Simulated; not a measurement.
Consider VO2 (P4_2/mnm).

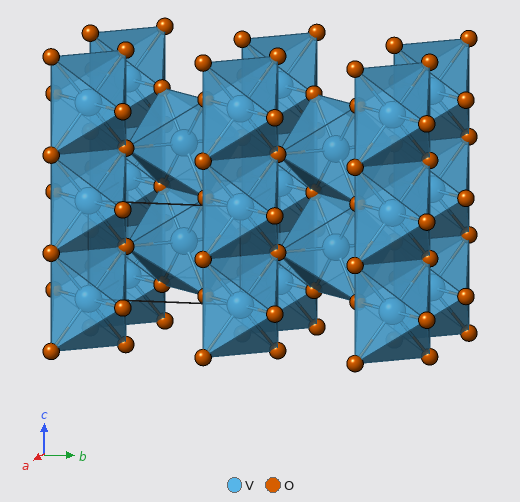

The structure (vanadium blue, oxygen orange). 1×2×2 cells are drawn. Some periodic images of atoms are drawn too.

The database entry behind the starting cell differs from later determinations by our own check (a about 0.6 % short), so it need not match the best structure at ambient conditions.

Symmetry: P4_2/mnm, No. 136, tetragonal system. The conventional cell has a = 4.530 Å, b = 4.530 Å, c = 2.869 Å, α = 90.00°, β = 90.00°, γ = 90.00°. V has 6 O at 1.90 to 1.95 Å nearest. O has 3 V at 1.90 to 1.95 Å nearest. Farther neighbours and most contacts between anions are not listed.

```yaml
crystal:
  lattice:
    - [2.26500, 2.26500, 3.20319]
    - [-2.26500, -2.26500, 3.20319]
    - [2.02869, -2.02869, 0.00000]
  atoms:
    - { symbol: V, position: [0.00000, 0.00000, 0.00000] }
    - { symbol: V, position: [0.50000, 0.50000, 0.50000] }
    - { symbol: O, position: [0.30500, 0.30500, 0.00000] }
    - { symbol: O, position: [0.19500, 0.80500, 0.50000] }
    - { symbol: O, position: [0.69500, 0.69500, 0.00000] }
    - { symbol: O, position: [0.80500, 0.19500, 0.50000] }
```

The cell and positions come from the Crystallography Open Database and are kept as given unless a step says otherwise. The program's search for lower electronic states was switched off, so nothing shows that the state found is the lowest. PAW set soft_2, made with PBE.

A constrained-RPA run (non-magnetic LDA; V d, bands v1 to c9, 4×4×6 mesh, medium accuracy) builds 10 functions on bands 5.7 eV wide, with 2.0 electrons in the window. The bare on-site interaction is 16.9 eV and the bare J 0.55 eV.

Q: What U and J survive the screening?

On the V d shell, U = 3.28 eV (19 % of the bare value), U′ = 2.41 eV, J = 0.41 eV.

The parent state is non-magnetic and the interaction static (zero frequency); U depends on the window and the orbitals, so it belongs to this model alone.

The run (SCF and constrained RPA, LDA, VO2, 6 atoms, k-mesh 8×8×12, cutoff 420 eV, screening k-mesh 4×4×6) took 8.6 min on 8 threads of Arm Neoverse V1, shared host.

[Paths, hosts, dates, memory and timing lines, banners, echoed tables and standing remarks are left out of the program output.]

[Logs are printed without paths, hosts, clocks, repeated set-up lines and the standing remarks that a program may print on its own settings, such as how far it seeks lower states.]

[Runs of the session that timed out or met a known fault of the program may be left out.]

[Hosts, paths, dates, database ids (printed as entryN), source tags and the programs' standing remarks are cut or masked in the printed files.]
